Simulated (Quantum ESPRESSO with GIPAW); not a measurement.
# BN (Qingsongite): how strain moves the 15N line

GIPAW runs (PBEsol, plane-wave PAW from pslibrary 1.0.0 recipes, cutoffs 55 and 340 Ry, one 9×9×9 mesh for all shielding runs; Quantum ESPRESSO with GIPAW, a patched development version; no spin-orbit coupling, no macroscopic shape term) on BN (Qingsongite), space group F-43m before straining. The cell below is strained along the z axis of the cell given, with the other two held, and the atoms were let relax in pw.x at each strain but kept their fractional coordinates.

```
N B
1.0
     0.00000    1.80750    1.80750
     1.80750    0.00000    1.80750
     1.80750    1.80750    0.00000
N B
1 1
Direct
  0.25000 0.25000 0.25000
  0.00000 0.00000 0.00000
```

The cell is an entry of the Crystallography Open Database.

The bonds are those of N (atom 1; bound to B4). One row is withheld.

```
strain (%)  mean bond (Å)  σ_iso N (ppm)  σ_iso B (ppm)  span N (ppm)
        -2         1.5550         197.01          83.98          12.1
      -1.5         1.5576         196.08          83.77           9.1
        -1         1.5601              ?              ?             ?
         0         1.5653         193.07          83.12           0.0
      +0.5         1.5680         192.00          82.90           3.0
        +1         1.5706         190.89          82.68           6.0
        +2         1.5758         188.56          82.23          11.9
```

**Task.** Fit σ_iso of N against strain, judge whether a straight line is enough, and predict the withheld row at -1 %.

1. With n = 6: Σx = 0.000, Σy = 1157.61, Σx² = 11.5000, Σxy = -24.130.

2. Slope b = (nΣxy − ΣxΣy)/(nΣx² − (Σx)²) = -2.10 ppm per %, intercept a = (Σy − bΣx)/n = 192.94 ppm.

3. Residuals (run less line), in the order of the table: -0.12, -0.00, +0.13, +0.11, +0.05, -0.18 ppm. They bend in one sense; the largest is 2.1 % of the range of σ, so a quadratic term is needed: σ = 193.07 − 2.112 x − 0.072 x², with residuals of 0.01 ppm or less.

4. At -1 % (inside the fitted range) the line gives 195.03 ppm and the parabola 195.11 ppm.

5. The run gives:

```csv
strain (%),mean bond (Å),σ_iso N (ppm),σ_iso B (ppm),span N (ppm)
-1,1.5601,195.12,83.55,6.0
```

Prediction less run: the line misses by -0.09 ppm, the parabola by -0.01 ppm. By the parabola, a strain of +1 % changes σ of N by -2.18 ppm and one of −1 % by +2.04 ppm; the mean slope is -2.10 ppm per %, or 4.0 ppm for 0.01 Å of mean bond length. The shift moves the opposite way, scaled by the slope of a reference line. Over the table σ of B goes from 83.98 to 82.23 ppm. Zero strain is the database's lattice, not this functional's rest cell, and neither cutoff nor mesh was tested for the slopes. The omitted shape term, common to all sites, changes with strain too. This build of gipaw.x prints that it is not audited and that its numbers are no references by themselves.

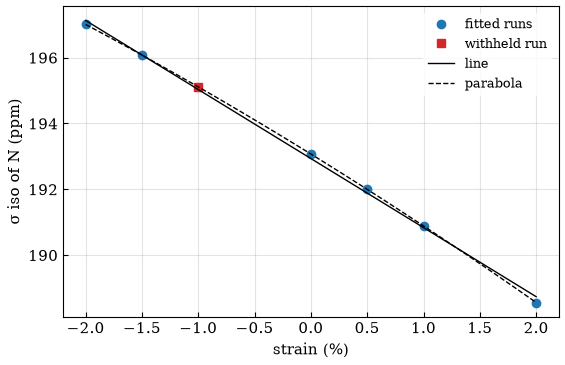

σ_iso of N against strain.

Measured cost of this study's runs, whether or not they are used above (PBEsol, BN, 2 atoms, k-mesh 9×9×9, cutoff 55 Ry), all on 4 MPI ranks of Arm Neoverse V1, shared host:

| program | run | runs | wall time |
| --- | --- | --- | --- |
| Quantum ESPRESSO's pw.x | SCF | 7 | 2.2 to 3.3 s each |
| Quantum ESPRESSO's gipaw.x | NMR shieldings | 7 | 11 to 23 s each |

Each time is that of one step. Some steps read the files of earlier runs, which need not all be listed here.

[Banner, clock, file and message-heading lines were taken out of the pw.x and gipaw.x logs.]

[Logs are printed without paths, hosts, clocks, repeated set-up lines and the standing remarks that a program may print on its own settings, such as how far it seeks lower states.]

[Hosts, paths, dates, database ids (printed as entryN), source tags and the programs' standing remarks are cut or masked in the printed files.]

[This study's Quantum ESPRESSO runs used a patched development version (8.0dev).]
